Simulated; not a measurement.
# Electron bands of PtSe₂, by element

Sudovikovite (PtSe₂) (space group P3̄m1, No. 164), with a = 3.724 Å and c = 5.062 Å. Calculated with the r²SCAN functional (a plane-wave cutoff of 500 eV and 12 × 12 × 6 k-points). The size of the dots shows how much of each state lies on each element, as shares of the weight projected on atoms.

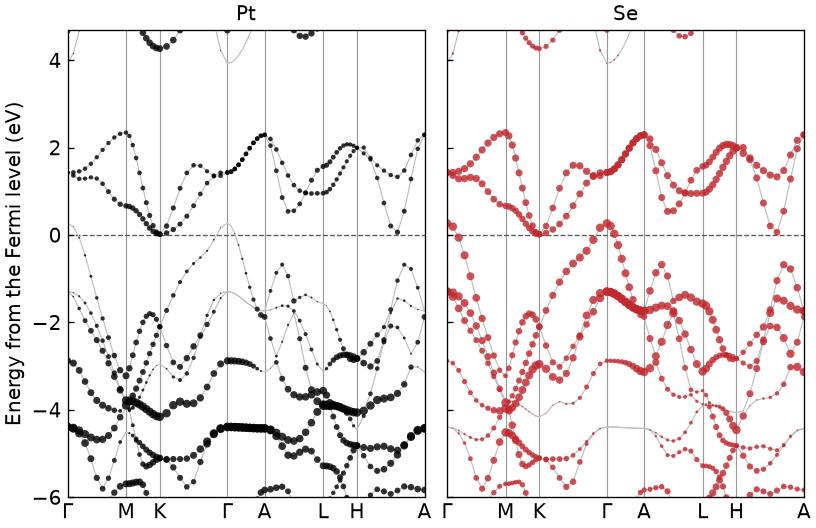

Within 0.3 eV of the Fermi level the states on these lines have 75 % of their weight on Se and 25 % on Pt. No spin–orbit coupling is included, which for Pt changes the bands noticeably.

Cost of the run (SCF, bands and DOS, r2SCAN, PtSe2, 3 atoms, k-mesh 12×12×6, cutoff 500 eV, dense mesh 18×18×10): 38 s of wall time on 2 threads of Arm Neoverse V2, shared host.
